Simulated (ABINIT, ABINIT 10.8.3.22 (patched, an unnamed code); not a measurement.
## Quasiparticle gap of AlN (P6_3/mmc) in ABINIT

How does a plane-wave GW calculation on AlN (P6_3/mmc) run from the first input to the gap?

Calculated with ABINIT 10.8.3.22 (patched build); LDA and many-body steps on it, plane waves.

## 1. Set-up

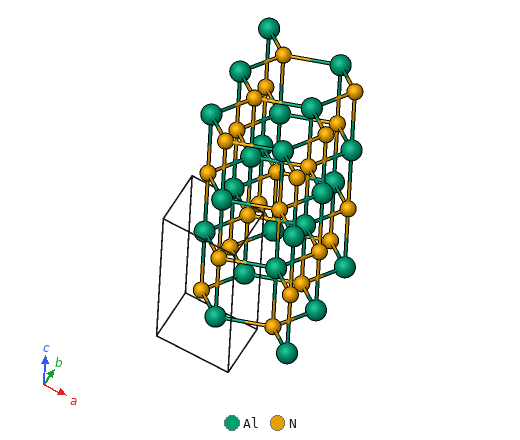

Start, viewed from a free direction; aluminium teal, nitrogen orange. 2×3×2 cells are drawn.

The cell and positions are those that the Materials Project relaxed with its own functionals (PBE, PBE+U or r2SCAN), kept fixed. This is not the form that AlN usually takes at ambient conditions.

## 2. Ground state

This step: ABINIT 10.8.3.22 (patched build); DFT, LDA, plane waves, norm-conserving pseudopotentials.

The ground-state density comes first.

Input file run.abi:

```
acell 3*1.0 Angstrom
rprim 
  3.312115741816 -0.000000000004 0.000000000000
  -1.656057870905 2.868376372688 0.000000000000
  0.000000000000 0.000000000000 4.187563000000
ntypat 2
znucl 13 7
natom 4
typat 1 1 2 2
xred 
  0.333333333333 0.666666666667 0.750000000000
  0.666666666667 0.333333333333 0.250000000000
  0.333333333333 0.666666666667 0.250000000000
  0.666666666667 0.333333333333 0.750000000000
pp_dirpath "pseudos"
pseudos "Al.upf, N.upf"
ecut 36
ngkpt 6 6 6
nshiftk 1
shiftk 0 0 0
kptopt 1
chksymbreak 0
nband 14
occopt 1
tolvrs 1e-10
nstep 60
prtwf 0
optforces 0
optstress 0
indata_prefix "in"
outdata_prefix "out"
tmpdata_prefix "tmp"
```

Command:

```bash
abinit run.abi > log
```

Numbers of over 12 decimals in the logs are rounded to 6 here.

The program printed:

```text
.Version 10.8.3.22 of ABINIT. v10.8.2 released Aug 2026.

 Symmetries : space group P6_3/m m c (#194); Bravais hP (primitive hexag.)
================================================================================
 Values of the parameters that define the memory need of the present run
     intxc =       0    ionmov =       0      iscf =       7    lmnmax =       6
     lnmax =       6     mgfft =      45  mpssoang =       3    mqgrid =    3001
     natom =       4  nloc_mem =       1    nspden =       1   nspinor =       1
    nsppol =       1      nsym =      24    n1xccc =    2501    ntypat =       2
    occopt =       1   xclevel =       1
-    mband =          14        mffmem =           1         mkmem =          28
       mpw =        2800          nfft =       58320          nkpt =          28
================================================================================
  Rough estimation (10% accuracy) of disk space for files :
================================================================================

--------------------------------------------------------------------------------
------------- Echo of variables that govern the present computation ------------
--------------------------------------------------------------------------------
 -outvars: echo values of preprocessed input variables --------
            acell      1.8897261259E+00  1.8897261259E+00  1.8897261259E+00 Bohr

      chksymbreak           0
             ecut      3.60000000E+01 Hartree
-          fftalg         112

              ixc       -1012
              kpt      0.00000000E+00  0.00000000E+00  0.00000000E+00
                       1.66666667E-01  0.00000000E+00  0.00000000E+00
                       3.33333333E-01  0.00000000E+00  0.00000000E+00
                       5.00000000E-01  0.00000000E+00  0.00000000E+00
                       1.66666667E-01  1.66666667E-01  0.00000000E+00
                       3.33333333E-01  1.66666667E-01  0.00000000E+00
                       3.33333333E-01  3.33333333E-01  0.00000000E+00
                       0.00000000E+00  0.00000000E+00  1.66666667E-01
                       1.66666667E-01  0.00000000E+00  1.66666667E-01
   [... 17 further rows ...]
                       3.33333333E-01  1.66666667E-01  5.00000000E-01
                       3.33333333E-01  3.33333333E-01  5.00000000E-01
         kptrlatt        6    0    0      0    6    0      0    0    6
          kptrlen      3.75539499E+01
P           mkmem          28
            natom           4
            nband          14
            ngfft          36      36      45
             nkpt          28
            nstep          60
             nsym          24
           ntypat           2
              occ      2.000000  2.000000  2.000000  2.000000  2.000000  2.000000
                       2.000000  2.000000  0.000000  0.000000  0.000000  0.000000
                       0.000000  0.000000
        optforces           0
        optstress           0
            prtwf           0
            rprim      3.3121157418E+00 -4.0000000000E-12  0.0000000000E+00
[...]
spgroup         194

           tolvrs      1.00000000E-10

             xred      3.3333333333E-01  6.6666666667E-01  7.5000000000E-01
[...]
znucl       13.00000    7.00000

================================================================================

 chkinp: Checking input parameters for consistency.

================================================================================
== DATASET  1 ==================================================================
-   mpi_nproc: 1, omp_nthreads: -1 (-1 if OMP is not activated)

--- !DatasetInfo
iteration_state: {dtset: 1, }
dimensions: {natom: 4, nkpt: 28, mband: 14, nsppol: 1, nspinor: 1, nspden: 1, mpw: 2800, }
cutoff_energies: {ecut:  36.0, pawecutdg:  -1.0, }
electrons: {nelect:   1.60000000E+01, charge:   0.00000000E+00, occopt:   1.00000000E+00, tsmear:   1.00000000E-02, }

 Real(R)+Recip(G) space primitive vectors, cartesian coordinates (Bohr,Bohr^-1):
 R(1)=  6.2589916  0.0000000  0.0000000  G(1)=  0.1597701  0.0922433  0.0000000
 R(2)= -3.1294958  5.4204458  0.0000000  G(2)=  0.0000000  0.1844867  0.0000000
 R(3)=  0.0000000  0.0000000  7.9133472  G(3)=  0.0000000  0.0000000  0.1263688
 Unit cell volume ucvol=  2.6847237E+02 bohr^3
 Angles (23,13,12)=  9.00000000E+01  9.00000000E+01  1.20000000E+02 degrees

 getcut: wavevector=  0.0000  0.0000  0.0000  ngfft=  36  36  45
         ecut(hartree)=     36.000   => boxcut(ratio)=   2.05862

--- Pseudopotential description ------------------------------------------------
- Al Generated using ONCVPSP code by D. R. Hamann
- 13.00000   3.00000  180309                  znucl, zion, pspdat
12 -1012 2 -1 1854                            pspcod,pspxc,lmax,lloc,mmax
     nproj     2     2     2
  pspatm : epsatm=    0.57439143
         --- l  ekb(1:nproj) -->
[...]
pspatm: atomic psp has been read  and splines computed

- N Generated using ONCVPSP code by D. R. Hamann
-  7.00000   5.00000  180309                  znucl, zion, pspdat
12 -1012 1 -1 1058                            pspcod,pspxc,lmax,lloc,mmax
     nproj     2     2     0
  pspatm : epsatm=    5.30777321
         --- l  ekb(1:nproj) -->
[...]
pspatm: atomic psp has been read  and splines computed

   1.88229268E+02                                ecore*ucvol(ha*bohr**3)
--------------------------------------------------------------------------------

_setup2: Arith. and geom. avg. npw (full set) are    2770.097    2770.078

================================================================================

--- !BeginCycle
iteration_state: {dtset: 1, }
solver: {iscf: 7, nstep: 60, nline: 4, wfoptalg: 0, }
tolerances: {tolvrs: 1.00E-10, }

     iter   Etot(hartree)      deltaE(h)  residm     vres2
 ETOT  1  -25.364554650060    -2.536E+01 9.501E-02 9.773E+02
 ETOT  2  -25.433954184157    -6.940E-02 4.963E-02 7.267E+02
 ETOT  3  -25.670472669192    -2.365E-01 2.303E-02 2.857E+00
 ETOT  4  -25.671490715451    -1.018E-03 6.490E-03 6.610E-02
 ETOT  5  -25.671504993483    -1.428E-05 7.510E-03 1.440E-03
 ETOT  6  -25.671505136974    -1.435E-07 7.378E-03 9.892E-05
 ETOT  7  -25.671505175340    -3.837E-08 3.906E-03 1.504E-06
 ETOT  8  -25.671505175913    -5.734E-10 1.571E-03 9.397E-10
 ETOT  9  -25.671505175914    -2.771E-13 4.447E-04 4.426E-11

 At SCF step    9       vres2   =  4.43E-11 < tolvrs=  1.00E-10 =>converged.

--- !ResultsGS
iteration_state: {dtset: 1, }
comment   : Summary of ground state results
lattice_vectors:
- [  6.2589916,  -0.0000000,   0.0000000, ]
- [ -3.1294958,   5.4204458,   0.0000000, ]
- [  0.0000000,   0.0000000,   7.9133472, ]
lattice_lengths: [   6.25899,    6.25899,    7.91335, ]
lattice_angles: [ 90.000,  90.000, 120.000, ] # degrees, (23, 13, 12)
lattice_volume:   2.6847237E+02
convergence: {deltae: -2.771E-13, res2:  4.426E-11, residm:  4.447E-04, diffor:  0.000E+00, }
etotal    :  -2.56715052E+01
entropy   :   0.00000000E+00
fermie    :   2.74842722E-01
cartesian_stress_tensor: null
pressure_GPa: null
xred      :
- [  3.3333E-01,   6.6667E-01,   7.5000E-01, Al]
- [  6.6667E-01,   3.3333E-01,   2.5000E-01, Al]
- [  3.3333E-01,   6.6667E-01,   2.5000E-01,  N]
- [  6.6667E-01,   3.3333E-01,   7.5000E-01,  N]
cartesian_forces: null
force_length_stats: {min: null, max: null, mean: null, }

 Integrated electronic density in atomic spheres:
 ------------------------------------------------
 Atom  Sphere_radius  Integrated_density
[...]
4        2.00000          5.36280081
================================================================================

 ----iterations are completed or convergence reached----

 Mean square residual over all n,k,spin=   32.094E-07; max=  44.470E-05
 reduced coordinates (array xred) for    4 atoms
       0.333333333333      0.666666666667      0.750000000000
       0.666666666667      0.333333333333      0.250000000000
       0.333333333333      0.666666666667      0.250000000000
       0.666666666667      0.333333333333      0.750000000000
 rms dE/dt=  0.0000E+00; max dE/dt=  0.0000E+00; dE/dt below (all hartree)
    1       0.000000000000      0.000000000000      0.000000000000
    2       0.000000000000      0.000000000000      0.000000000000
    3       0.000000000000      0.000000000000      0.000000000000
    4       0.000000000000      0.000000000000      0.000000000000

 cartesian coordinates (angstrom) at end:
    1      2e-12     1.912251     3.140672
    2      1.656058     0.956125     1.046891
    3      2e-12     1.912251     1.046891
    4      1.656058     0.956125     3.140672
 length scales=  1.889726125908  1.889726125908  1.889726125908 bohr
              =  1.000000000000  1.000000000000  1.000000000000 angstroms
 prteigrs : about to open file out_EIG
 Fermi (or HOMO) energy (hartree) =   0.27484   Average Vxc (hartree)=  -0.41157
 Eigenvalues (hartree) for nkpt=  28  k points:
 kpt#   1, nband= 14, wtk=  0.00463, kpt=  0.0000  0.0000  0.0000 (reduced coord)
  -0.33554   -0.19833    0.02160    0.15479    0.15479    0.21596    0.21596    0.27484
   0.39603    0.43142    0.57190    0.57190    0.68118    0.68119
 prteigrs : prtvol=0 or 1, do not print more k-points.

--- !EnergyTerms
iteration_state     : {dtset: 1, }
comment             : Components of total free energy in Hartree
kinetic             :  1.64485010922262E+01
hartree             :  5.55346338320643E+00
xc                  : -8.51495491632127E+00
Ewald energy        : -2.21794904122372E+01
psp_core            :  7.01112252912072E-01
local_psp           : -1.61982292738659E+01
non_local_psp       : -1.48190730183384E+00
total_energy        : -2.56715051759136E+01
total_energy_eV     : -6.98557242857485E+02
band_energy         :  6.22492492156048E-01

== END DATASET(S) ==============================================================
================================================================================

 -outvars: echo values of variables after computation  --------
           etotal     -2.5671505176E+01
            nband          14
             nkpt          28
          spgroup         194
 [... the other variables as echoed above ...]

 Calculation completed.
```

Elapsed: 30 s, on 1 MPI rank of Arm Neoverse V1, shared host; peak memory 0.08 GiB.

This step gave:

```
total energy               : -698.5572 eV
gap                        : 3.298 eV
k of the valence top       : 0, 0, 0
k of the conduction bottom : 0, 0, 0
least direct gap           : 3.298 eV
```

The gap is direct, at Γ.

(Part 1 of 3 ends here.)

[Paths, hosts, dates, memory and timing lines, banners, echoed tables and standing remarks are left out of the program output.]

[Logs are printed without paths, hosts, clocks, repeated set-up lines and the standing remarks that a program may print on its own settings, such as how far it seeks lower states.]

[Runs of the session that timed out or met a known fault of the program may be left out.]

[Hosts, paths, dates, database ids (printed as entryN), source tags and the programs' standing remarks are cut or masked in the printed files.]

[G0W0 gaps are taken among the corrected bands and points alone; a level outside them can change the order at an edge.]

[Where the unnamed code stands beside ABINIT at settings called matched, ABINIT's density can come from a denser mesh and the files from another edition; pairs whose starting gaps differed by over 0.03 eV were left out, so agreement reads better than it is.]
